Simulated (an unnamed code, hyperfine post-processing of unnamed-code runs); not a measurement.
# K2NiO2: isotropic lines and sites in a paramagnetic 17O spectrum

Calculated values: DFT, PBEsol+U, plane-wave PAW, default files (PAW set soft_2), collinear spin, scalar-relativistic (unnamed code), contact and point-dipole shifts scaled to 298 K with Θ = 0 K (a pure Curie law); spin-only moments, above the ordering temperature.

```xyz
10
Lattice="0.0000 -7.9056 0.0000 3.9528 0.0000 0.0000 -1.9764 1.9764 6.4192" Properties=species:S:1:pos:R:3 pbc="T T T"
Ni    0.0000    0.0000    0.0000
Ni    0.0000   -3.9528    0.0000
K     0.0000    0.0000    4.4125
K     0.0000   -3.9528    4.4125
K     1.9764   -1.9764    2.0067
K     1.9764   -5.9292    2.0067
O     0.0000    0.0000    1.7061
O     0.0000   -3.9528    1.7061
O     1.9764   -1.9764    4.7131
O     1.9764   -5.9292    4.7131
```

17O MAS at 4.7 T (27.1 MHz), 40 kHz, 298 K; contact and dipolar shift alone, no orbital or quadrupolar part; lines under 1.5 % of the strongest are left out. NMR lines, with heights relative to the strongest:

```csv
position (ppm),intensity
250.8,20
1724.7,100
3198.6,13
4672.5,4.5
```

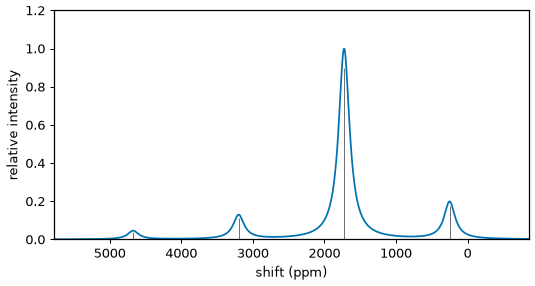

The NMR spectrum, broadened with Lorentzians of width 184 ppm; bars mark the lines.

Q: Find the isotropic shifts among the lines and assign them to the O sites.

Sidebands are spaced by 1474 ppm (the spinning rate over the resonance of 27.1 MHz). An isotropic line need not be the tallest: it is the area-weighted centre of its own family of sidebands, and the one that stays put when the rate is changed. Isotropic shifts: 1725 ppm for atom 7 and the 3 atoms equivalent to it (bonded to 1 Ni at 1.71 Å), reduced anisotropy 2172 ppm.

Run time: 25 s on 4 threads of Arm Neoverse V1, shared host (unnamed code, SCF and fields at the nuclei, PBEsol+U, spin-polarised, K2NiO2, 10 atoms, k-mesh 3×6×6, cutoff 420 eV).

[Logs are printed without paths, hosts, clocks, repeated set-up lines and the standing remarks that a program may print on its own settings, such as how far it seeks lower states.]

[Hosts, paths, dates, database ids (printed as entryN), source tags and the programs' standing remarks are cut or masked in the printed files.]
